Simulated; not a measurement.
**C₆H₁₁HfNO: one molecule under many settings**

Aim: run C₆H₁₁HfNO under a spread of inputs, and see what each costs and gives.

Program: an electronic-structure code, Gaussian basis. Level of theory: the settings change from run to run. These are calculated values, not measurements.

### 1 The molecule

The geometry comes from an earlier relaxation with PBE0-D4 in a triple-zeta def2 set; it is a stationary point, not always the lowest conformer. Hf takes a core potential in def2 sets; no spin-orbit term is included.

SMILES `[CH3][Hf]1234([NH2])([OH])[C@H]5[C@@H]1[C@@H]2[C@@H]3[C@H]54`, 20 atoms, charge 0, spin multiplicity 1.

Atoms are counted from 1 here; the program's logs count them from 0.

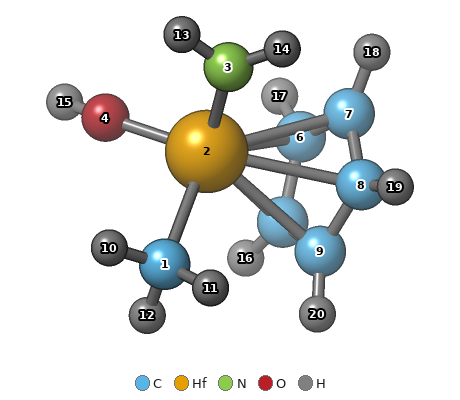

The geometry (carbon blue, hafnium amber, nitrogen green, oxygen red, hydrogen grey); atoms are numbered from 1 in the order of the file.

As a file:

```mol
C6H11HfNO
  3D, bonds by distance, orders not assigned

 20 24  0  0  0  0  0  0  0  0999 V2000
    1.7772    0.3920   -1.5016 C   0  0
   -0.1514   -0.3651   -0.6272 Hf  0  0
    0.2217   -2.3462   -0.3057 N   0  0
   -1.3208   -0.2791   -2.1568 O   0  0
   -0.8238    1.6887    0.6679 C   0  0
   -1.7221    0.6660    1.0452 C   0  0
   -0.9957   -0.3039    1.7698 C   0  0
    0.3482    0.1182    1.8369 C   0  0
    0.4562    1.3480    1.1544 C   0  0
    1.9872   -0.1737   -2.4180 H   0  0
    2.6400    0.2659   -0.8398 H   0  0
    1.7284    1.4511   -1.7809 H   0  0
    0.1654   -3.0241   -1.0545 H   0  0
    0.4563   -2.8302    0.5468 H   0  0
   -2.0408   -0.0917   -2.7491 H   0  0
   -1.0702    2.5685    0.0904 H   0  0
   -2.7769    0.6280    0.8141 H   0  0
   -1.3981   -1.2175    2.1813 H   0  0
    1.1596   -0.4168    2.3088 H   0  0
    1.3597    1.9218    1.0181 H   0  0
  1  2  8  0
  2  3  8  0
  2  4  8  0
  2  5  8  0
  5  6  8  0
  6  7  8  0
  7  8  8  0
  8  9  8  0
  1 10  8  0
  1 11  8  0
  1 12  8  0
  3 13  8  0
  3 14  8  0
  4 15  8  0
  5 16  8  0
  6 17  8  0
  7 18  8  0
  8 19  8  0
  9 20  8  0
  2  6  8  0
  2  7  8  0
  2  8  8  0
  2  9  8  0
  5  9  8  0
M  END
```

### 2 revPBE0/def2-mTZVP

This run has D3(BJ) dispersion, relativity set to none, high accuracy.

The input, in.yaml:

```yaml
crystal:
  periodic: [false, false, false]
  atoms:
    - {symbol: C, position_ang: [1.777193, 0.392014, -1.501565]}
    - {symbol: Hf, position_ang: [-0.151366, -0.365133, -0.627208]}
    - {symbol: N, position_ang: [0.221661, -2.346153, -0.305716]}
    - {symbol: O, position_ang: [-1.320829, -0.279141, -2.156824]}
    - {symbol: C, position_ang: [-0.823845, 1.688702, 0.667913]}
    - {symbol: C, position_ang: [-1.722146, 0.665990, 1.045219]}
    - {symbol: C, position_ang: [-0.995722, -0.303856, 1.769793]}
    - {symbol: C, position_ang: [0.348168, 0.118250, 1.836876]}
    - {symbol: C, position_ang: [0.456237, 1.347967, 1.154355]}
    - {symbol: H, position_ang: [1.987174, -0.173709, -2.418013]}
    - {symbol: H, position_ang: [2.640018, 0.265911, -0.839775]}
    - {symbol: H, position_ang: [1.728437, 1.451110, -1.780930]}
    - {symbol: H, position_ang: [0.165359, -3.024080, -1.054491]}
    - {symbol: H, position_ang: [0.456288, -2.830208, 0.546773]}
    - {symbol: H, position_ang: [-2.040837, -0.091745, -2.749117]}
    - {symbol: H, position_ang: [-1.070231, 2.568474, 0.090370]}
    - {symbol: H, position_ang: [-2.776865, 0.628010, 0.814113]}
    - {symbol: H, position_ang: [-1.398066, -1.217451, 2.181290]}
    - {symbol: H, position_ang: [1.159625, -0.416788, 2.308835]}
    - {symbol: H, position_ang: [1.359727, 1.921826, 1.018111]}
basis:
  gaussian: {orbitals: def2-mTZVP}
hamiltonian: {xc: {name: revPBE0}, dispersion: d3bj, pseudopotentials: {relativity: none}}
accuracy: high
output: {forces: true}
```

The run is started by

```sh
$ dft run in.yaml --threads 4 --pin off --events-out ev --progress --plain --max-ram 66560MiB --backend cpu
```

Output:

```text
Functional definition: revPBE0
  name "revPBE0"
  cite "Zhang & Yang, Phys. Rev. Lett. 80, 890 (1998) doi:10.1103/PhysRevLett.80.890"
  cite "Adamo & Barone, J. Chem. Phys. 110, 6158 (1999) doi:10.1063/1.478522"
  cite "Perdew, Burke & Ernzerhof, Phys. Rev. Lett. 77, 3865 (1996) doi:10.1103/PhysRevLett.77.3865"
  parameter a = 0.25
  parameter kappa = 1.245
  parameter beta = 0.06672455060314922
  exchange = (1 - a)*pbe_x(kappa = kappa, mu = beta*pi^2/3) + a*exact_x
  correlation = pbe_c(beta = beta)
4811 factors; integrals over basis functions are off by at most 9.0e-8 eV
mean field evaluation 1: about -11220.8586 eV, gradient 1.1e2 eV
mean field evaluation 2: about -11181.2179 eV, gradient 1.7e2 eV
mean field evaluation 4: about -11246.4563 eV, gradient 1.0e1 eV
mean field evaluation 8: about -11247.0398 eV, gradient 1.4e0 eV
mean field evaluation 16: about -11247.0447 eV, gradient 1.1e-3 eV
mean field -11247.04470161 eV, -413.3212692635 hartree, gradient 6.1e-8 eV, S^2 0.000000; 0 other end points of the search recorded, 0 dependent functions left out
the calculation of the forces begins
reference -11247.04470712 eV, -413.3212694658 hartree; 37, 37 occupied and 189, 189 virtual orbitals, 4811 factors
Total energy: -11248.17236749 eV, -413.3627102201 hartree
Atom 0 at     1.777193     0.392014    -1.501565 Å, force    -0.037231    -0.018593     0.002062 eV/Å
Atom 1 at    -0.151366    -0.365133    -0.627208 Å, force     0.067267     0.035579     0.103012 eV/Å
Atom 2 at     0.221661    -2.346153    -0.305716 Å, force    -0.001563     0.022262    -0.037162 eV/Å
Atom 3 at    -1.320829    -0.279141    -2.156824 Å, force     0.101918    -0.114540    -0.156312 eV/Å
Atom 4 at    -0.823845     1.688702     0.667913 Å, force    -0.045095     0.153293    -0.056072 eV/Å
Atom 5 at    -1.722146     0.665990     1.045219 Å, force    -0.175226     0.017059     0.006292 eV/Å
Atom 6 at    -0.995722    -0.303856     1.769793 Å, force    -0.072563    -0.121816     0.107080 eV/Å
Atom 7 at     0.348168     0.118250     1.836876 Å, force     0.122570    -0.068193     0.110313 eV/Å
Atom 8 at     0.456237     1.347967     1.154355 Å, force     0.144540     0.119943     0.016746 eV/Å
Atom 9 at     1.987174    -0.173709    -2.418013 Å, force     0.043291     0.010511    -0.026109 eV/Å
Atom 10 at     2.640018     0.265911    -0.839775 Å, force     0.024504     0.006075    -0.002858 eV/Å
Atom 11 at     1.728437     1.451110    -1.780930 Å, force     0.024064     0.021643    -0.012323 eV/Å
Atom 12 at     0.165359    -3.024080    -1.054491 Å, force    -0.002868    -0.094742    -0.078208 eV/Å
Atom 13 at     0.456288    -2.830208     0.546773 Å, force     0.024380    -0.051311     0.114250 eV/Å
Atom 14 at    -2.040837    -0.091745    -2.749117 Å, force    -0.215807     0.088725    -0.083693 eV/Å
Atom 15 at    -1.070231     2.568474     0.090370 Å, force    -0.000268     0.004809    -0.002621 eV/Å
Atom 16 at    -2.776865     0.628010     0.814113 Å, force    -0.005892     0.000608    -0.000851 eV/Å
Atom 17 at    -1.398066    -1.217451     2.181290 Å, force    -0.000685    -0.004953    -0.000284 eV/Å
Atom 18 at     1.159625    -0.416788     2.308835 Å, force     0.005385    -0.003812    -0.000486 eV/Å
Atom 19 at     1.359727     1.921826     1.018111 Å, force    -0.000721    -0.002547    -0.002777 eV/Å
Dipole moment:    -0.371616    -0.086905     0.108887 e Å
```

Wall time 36 s (4 threads, shared host); peak memory 1.9 GiB.

Largest force 0.248 eV/Å, dipole 1.91 D.

### 3 revPBE0/x2c-TZVPPall

Set apart from the defaults: a point charge of 2.00 e beside it.

in.yaml, as its differences from that of step 2:

```diff
@@ -24,5 +24,4 @@
 basis:
-  gaussian: {orbitals: def2-mTZVP}
-hamiltonian: {xc: {name: revPBE0}, dispersion: d3bj, pseudopotentials: {relativity: none}}
-accuracy: high
+  gaussian: {orbitals: x2c-TZVPPall, point_charges: [{charge: 2.00, position_ang: [6.135, 0.079, -0.332]}]}
+hamiltonian: {xc: {name: revPBE0}}
 output: {forces: true}
```

The run is started by

```sh
$ dft run in.yaml --threads 4 --pin off --events-out ev --progress --plain --max-ram 66560MiB --backend cuda --devices 0, --max-vram 37GiB
```

Output:

```text
Functional definition: revPBE0
  name "revPBE0"
  cite "Zhang & Yang, Phys. Rev. Lett. 80, 890 (1998) doi:10.1103/PhysRevLett.80.890"
  cite "Adamo & Barone, J. Chem. Phys. 110, 6158 (1999) doi:10.1063/1.478522"
  cite "Perdew, Burke & Ernzerhof, Phys. Rev. Lett. 77, 3865 (1996) doi:10.1103/PhysRevLett.77.3865"
  parameter a = 0.25
  parameter kappa = 1.245
  parameter beta = 0.06672455060314922
  exchange = (1 - a)*pbe_x(kappa = kappa, mu = beta*pi^2/3) + a*exact_x
  correlation = pbe_c(beta = beta)
3004 factors; their error is unknown
mean field evaluation 1: about -420279.3066 eV, gradient 1.2e2 eV
mean field evaluation 2: about -420231.4636 eV, gradient 1.9e2 eV
mean field evaluation 4: about -420305.8588 eV, gradient 1.3e1 eV
mean field evaluation 8: about -420306.1945 eV, gradient 2.5e-1 eV
mean field evaluation 16: about -420306.6394 eV, gradient 6.9e-3 eV
mean field -420306.63941233 eV, -15445.9841043304 hartree, gradient 6.8e-6 eV, S^2 0.000000; 0 other end points of the search recorded, 0 dependent functions left out
the calculation of the forces begins
reference -420306.63949646 eV, -15445.9841074222 hartree; 67, 67 occupied and 432, 432 virtual orbitals, 3004 factors
Total energy: -420306.63949646 eV, -15445.9841074222 hartree
Relativity: scalar
Atom 0 at     1.777193     0.392014    -1.501565 Å, force     0.407806     0.147786    -0.571045 eV/Å
Atom 1 at    -0.151366    -0.365133    -0.627208 Å, force    -1.086316    -0.200983     0.136080 eV/Å
Atom 2 at     0.221661    -2.346153    -0.305716 Å, force     0.327191     0.401161    -0.116316 eV/Å
Atom 3 at    -1.320829    -0.279141    -2.156824 Å, force     0.629289    -0.021376     0.523507 eV/Å
Atom 4 at    -0.823845     1.688702     0.667913 Å, force    -0.037799     0.158916    -0.223900 eV/Å
Atom 5 at    -1.722146     0.665990     1.045219 Å, force    -0.058095    -0.028592    -0.121228 eV/Å
Atom 6 at    -0.995722    -0.303856     1.769793 Å, force    -0.034874    -0.246313    -0.027853 eV/Å
Atom 7 at     0.348168     0.118250     1.836876 Å, force     0.202282    -0.161035    -0.017484 eV/Å
Atom 8 at     0.456237     1.347967     1.154355 Å, force     0.100546    -0.008099    -0.115039 eV/Å
Atom 9 at     1.987174    -0.173709    -2.418013 Å, force     0.000129    -0.003138    -0.051364 eV/Å
Atom 10 at     2.640018     0.265911    -0.839775 Å, force     0.528003    -0.085089     0.470975 eV/Å
Atom 11 at     1.728437     1.451110    -1.780930 Å, force     0.011754    -0.014232     0.015023 eV/Å
Atom 12 at     0.165359    -3.024080    -1.054491 Å, force    -0.108867    -0.057936     0.019267 eV/Å
Atom 13 at     0.456288    -2.830208     0.546773 Å, force    -0.126201    -0.054295     0.009225 eV/Å
Atom 14 at    -2.040837    -0.091745    -2.749117 Å, force    -0.070670     0.000982    -0.008878 eV/Å
Atom 15 at    -1.070231     2.568474     0.090370 Å, force    -0.027702     0.014055     0.041545 eV/Å
Atom 16 at    -2.776865     0.628010     0.814113 Å, force     0.004813     0.021502     0.030370 eV/Å
Atom 17 at    -1.398066    -1.217451     2.181290 Å, force    -0.011951     0.030939     0.035723 eV/Å
Atom 18 at     1.159625    -0.416788     2.308835 Å, force    -0.049730    -0.020202     0.101792 eV/Å
Atom 19 at     1.359727     1.921826     1.018111 Å, force    -0.035612     0.098060     0.042551 eV/Å
Dipole moment:    -1.329990    -0.099177     0.168096 e Å
```

Run time: 10 s. Hardware: 1 × H100 (card shared with other runs) with 4 threads, shared host.

Largest force 1.113 eV/Å, dipole 6.46 D.

### 4 rPW86-PBE/x2c-TZVPPall

This run has rVV10 dispersion.

in.yaml, as its differences from that of step 3:

```diff
@@ -24,4 +24,3 @@
 basis:
-  gaussian: {orbitals: x2c-TZVPPall, point_charges: [{charge: 2.00, position_ang: [6.135, 0.079, -0.332]}]}
-hamiltonian: {xc: {name: revPBE0}}
-output: {forces: true}
+  gaussian: {orbitals: x2c-TZVPPall}
+hamiltonian: {xc: {name: rPW86-PBE}, dispersion: rvv10}
```

Same command.

Output:

```text
Functional definition: rPW86-PBE+rVV10
  name "rPW86-PBE+rVV10"
  cite "Murray, Lee & Langreth, J. Chem. Theory Comput. 5, 2754 (2009) doi:10.1021/ct900365q"
  cite "Perdew, Burke & Ernzerhof, Phys. Rev. Lett. 77, 3865 (1996) doi:10.1103/PhysRevLett.77.3865"
  cite "Vydrov & Van Voorhis, J. Chem. Phys. 133, 244103 (2010) doi:10.1063/1.3521275"
  cite "Sabatini, Gorni & de Gironcoli, Phys. Rev. B 87, 041108(R) (2013) doi:10.1103/PhysRevB.87.041108"
  parent "pbe"
  exchange = rpw86_x
  correlation = pbe_c + rvv10(6.3, 0.0093)
2830 factors; their error is unknown
mean field evaluation 1: about -420350.5829 eV, gradient 1.6e2 eV
mean field evaluation 2: about -420125.2248 eV, gradient 3.6e2 eV
mean field evaluation 4: about -420394.9497 eV, gradient 3.9e1 eV
mean field evaluation 8: about -420397.6334 eV, gradient 1.3e0 eV
mean field evaluation 16: about -420397.5988 eV, gradient 6.3e-2 eV
mean field -420397.59879235 eV, -15449.3267998916 hartree, gradient 4.3e-5 eV, S^2 0.000000; 0 other end points of the search recorded, 0 dependent functions left out
reference -420397.59898165 eV, -15449.3268068483 hartree; 67, 67 occupied and 432, 432 virtual orbitals, 2830 factors
Total energy: -420397.59898165 eV, -15449.3268068483 hartree
Relativity: scalar
```

Wall time 9 s (1 × H100 (card shared with other runs) with 4 threads, shared host).

### 5 PBE-QIDH/def2-mTZVPP

Set apart from the defaults: multiplicity 3, atoms shaken by 0.03 Å, a point charge of 0.50 e beside it.

The input, in.yaml:

```yaml
crystal:
  periodic: [false, false, false]
  atoms:
    - {symbol: C, position_ang: [1.805952, 0.379432, -1.512536]}
    - {symbol: Hf, position_ang: [-0.155526, -0.391469, -0.632507]}
    - {symbol: N, position_ang: [0.225126, -2.369195, -0.285629]}
    - {symbol: O, position_ang: [-1.282553, -0.276516, -2.167969]}
    - {symbol: C, position_ang: [-0.794009, 1.687665, 0.651492]}
    - {symbol: C, position_ang: [-1.728728, 0.674912, 1.096888]}
    - {symbol: C, position_ang: [-1.006636, -0.321085, 1.793519]}
    - {symbol: C, position_ang: [0.328720, 0.047009, 1.845084]}
    - {symbol: C, position_ang: [0.457135, 1.325188, 1.153256]}
    - {symbol: H, position_ang: [1.994197, -0.222803, -2.425902]}
    - {symbol: H, position_ang: [2.587241, 0.241567, -0.819938]}
    - {symbol: H, position_ang: [1.735085, 1.424500, -1.761107]}
    - {symbol: H, position_ang: [0.188844, -3.053271, -1.064309]}
    - {symbol: H, position_ang: [0.445467, -2.854960, 0.625846]}
    - {symbol: H, position_ang: [-1.991614, -0.090215, -2.747216]}
    - {symbol: H, position_ang: [-1.079822, 2.597469, 0.098590]}
    - {symbol: H, position_ang: [-2.792427, 0.580388, 0.834788]}
    - {symbol: H, position_ang: [-1.405948, -1.208035, 2.117856]}
    - {symbol: H, position_ang: [1.197036, -0.475097, 2.305182]}
    - {symbol: H, position_ang: [1.330083, 1.938218, 1.010953]}
basis:
  gaussian: {orbitals: def2-mTZVPP, point_charges: [{charge: 0.50, position_ang: [7.027, 0.621, -0.918]}]}
magnetization: {spin_polarized: true, initial_magnetization: 2}
hamiltonian: {xc: {name: PBE-QIDH}}
```

The run is started by

```sh
$ dft run in.yaml --threads 4 --pin off --events-out ev --progress --plain --max-ram 66560MiB --backend cpu
```

Output:

```text
Functional definition: PBE-QIDH
  name "PBE-QIDH"
  cite "Brémond, Sancho-García, Pérez-Jiménez & Adamo, J. Chem. Phys. 141, 031101 (2014) doi:10.1063/1.4890314"
  cite "Perdew, Burke & Ernzerhof, Phys. Rev. Lett. 77, 3865 (1996) doi:10.1103/PhysRevLett.77.3865"
  parameter a = 3^(-1/3)
  parameter c = 1/3
  exchange = (1 - a)*pbe_x + a*exact_x
  correlation = (1 - c)*pbe_c + c*(mp2_os + mp2_ss)
2420 factors; integrals over basis functions are off by at most 1.3e-3 eV
mean field evaluation 1: about -11199.8349 eV, gradient 5.5e1 eV
mean field evaluation 2: about -11200.0451 eV, gradient 5.5e1 eV
mean field evaluation 4: about -11212.4187 eV, gradient 5.9e0 eV
mean field evaluation 8: about -11212.6284 eV, gradient 7.7e-1 eV
mean field evaluation 16: about -11212.6503 eV, gradient 2.9e-2 eV
mean field evaluation 32: about -11212.6511 eV, gradient 2.7e-6 eV
mean field evaluation 64: about -11212.5989 eV, gradient 1.6e0 eV
mean field -11212.65113800 eV, -412.0573291138 hartree, gradient 2.7e-6 eV, S^2 2.090234; 4 other end points of the search recorded, 0 dependent functions left out
8 core orbitals not correlated: weight in the atoms' cores, before any rotation towards them, 1.000 or more for the frozen orbitals, at most 0.000 for the correlated occupied ones
reference -11212.65115328 eV, -412.0573296752 hartree; 30, 28 occupied and 215, 217 virtual orbitals, 2420 factors
second order -46.36493341 eV of doubles, -0.00000000 eV of singles
Total energy: -11228.10613108 eV, -412.6252896337 hartree
```

Run time: 88 s. Hardware: 4 threads, shared host.

⟨S²⟩ 2.090.

### 6 B3LYP/def2-SVPD

This run has D4 dispersion, high accuracy.

The input, in.yaml:

```yaml
crystal:
  periodic: [false, false, false]
  atoms:
    - {symbol: C, position_ang: [1.777193, 0.392014, -1.501565]}
    - {symbol: Hf, position_ang: [-0.151366, -0.365133, -0.627208]}
    - {symbol: N, position_ang: [0.221661, -2.346153, -0.305716]}
    - {symbol: O, position_ang: [-1.320829, -0.279141, -2.156824]}
    - {symbol: C, position_ang: [-0.823845, 1.688702, 0.667913]}
    - {symbol: C, position_ang: [-1.722146, 0.665990, 1.045219]}
    - {symbol: C, position_ang: [-0.995722, -0.303856, 1.769793]}
    - {symbol: C, position_ang: [0.348168, 0.118250, 1.836876]}
    - {symbol: C, position_ang: [0.456237, 1.347967, 1.154355]}
    - {symbol: H, position_ang: [1.987174, -0.173709, -2.418013]}
    - {symbol: H, position_ang: [2.640018, 0.265911, -0.839775]}
    - {symbol: H, position_ang: [1.728437, 1.451110, -1.780930]}
    - {symbol: H, position_ang: [0.165359, -3.024080, -1.054491]}
    - {symbol: H, position_ang: [0.456288, -2.830208, 0.546773]}
    - {symbol: H, position_ang: [-2.040837, -0.091745, -2.749117]}
    - {symbol: H, position_ang: [-1.070231, 2.568474, 0.090370]}
    - {symbol: H, position_ang: [-2.776865, 0.628010, 0.814113]}
    - {symbol: H, position_ang: [-1.398066, -1.217451, 2.181290]}
    - {symbol: H, position_ang: [1.159625, -0.416788, 2.308835]}
    - {symbol: H, position_ang: [1.359727, 1.921826, 1.018111]}
basis:
  gaussian: {orbitals: def2-SVPD}
hamiltonian: {xc: {name: B3LYP}, dispersion: d4}
accuracy: high
```

The command is unchanged.

Output:

```text
Functional definition: B3LYP
  name "B3LYP"
  cite "Stephens, Devlin, Chabalowski & Frisch, J. Phys. Chem. 98, 11623 (1994) doi:10.1021/j100096a001"
  cite "Becke, Phys. Rev. A 38, 3098 (1988) doi:10.1103/PhysRevA.38.3098"
  cite "Lee, Yang & Parr, Phys. Rev. B 37, 785 (1988) doi:10.1103/PhysRevB.37.785"
  cite "Vosko, Wilk & Nusair, Can. J. Phys. 58, 1200 (1980) doi:10.1139/p80-159"
  parameter a0 = 0.2
  parameter ax = 0.72
  parameter ac = 0.81
  exchange = (1 - a0 - ax)*slater_x + ax*b88_x + a0*exact_x
  correlation = (1 - ac)*vwn_rpa_c + ac*lyp_c
5832 factors; integrals over basis functions are off by at most 3.4e-9 eV
mean field evaluation 1: about -11215.6400 eV, gradient 1.1e2 eV
mean field evaluation 2: about -11155.5412 eV, gradient 1.9e2 eV
mean field evaluation 4: about -11241.9817 eV, gradient 1.3e1 eV
mean field evaluation 8: about -11242.3340 eV, gradient 3.0e-1 eV
mean field evaluation 16: about -11242.5699 eV, gradient 1.4e-3 eV
mean field -11242.56992274 eV, -413.1568241732 hartree, gradient 5.7e-8 eV, S^2 0.000000; 0 other end points of the search recorded, 0 dependent functions left out
reference -11242.56998580 eV, -413.1568264907 hartree; 37, 37 occupied and 249, 249 virtual orbitals, 5832 factors
Total energy: -11243.37547817 eV, -413.1864277889 hartree
```

It took 49 s on 4 threads, shared host; peak memory 3.4 GiB.

[end of part 1 of 2]

Hardware for the timed runs behind this: 4 threads (processor not recorded), plus one NVIDIA H100 GPU for 3 of the runs. Some GPUs were shared, and the program was a development build.
